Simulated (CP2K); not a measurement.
Consider NiS.

```xyz
4
Lattice="3.4250 0.0000 0.0000 -1.7125 2.9661 0.0000 0.0000 0.0000 5.3400" Properties=species:S:1:pos:R:3 pbc="T T T"
Ni    0.0000    0.0000    2.6700
Ni    0.0000    0.0000    0.0000
S     1.7125    0.9887    4.0050
S     0.0000    1.9774    1.3350
```

Space group P6₃/mmc; spin-polarised, but the moments vanished.

Method: Kohn-Sham DFT of a periodic cell, PBE, GTH-PBE with UZH-TZVP basis (short-range sets on d metals) in CP2K.

**What can the converged electron localisation function of the up spins tell about the bonding?**

Ni–S (2.39 Å): the ELF peaks at about 0.75 in the valence shell of S, 0.8 Å from its nucleus, and is about 0.25 at the midpoint.

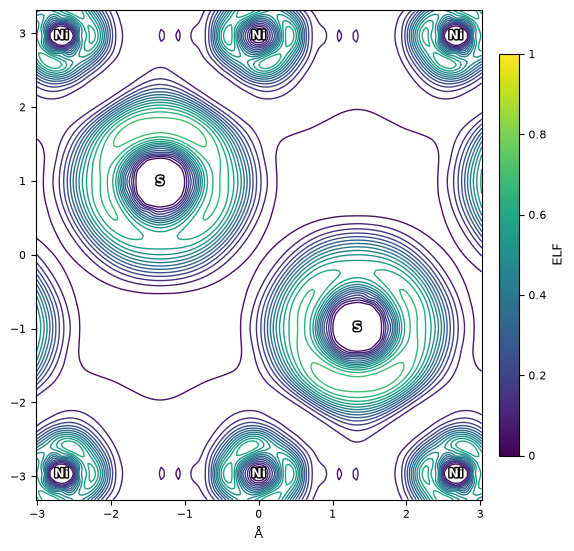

Computed electron localisation function of the up spins on the (110) plane of the conventional cell. 

Run time: the PBE single point behind this (4 atoms in its input) took 5 min (wall time) on one thread of Arm Neoverse N1. The command was `OMP_NUM_THREADS=1 cp2k.psmp -i nis_scf.inp -o nis_scf.out`. The host was shared with other jobs.
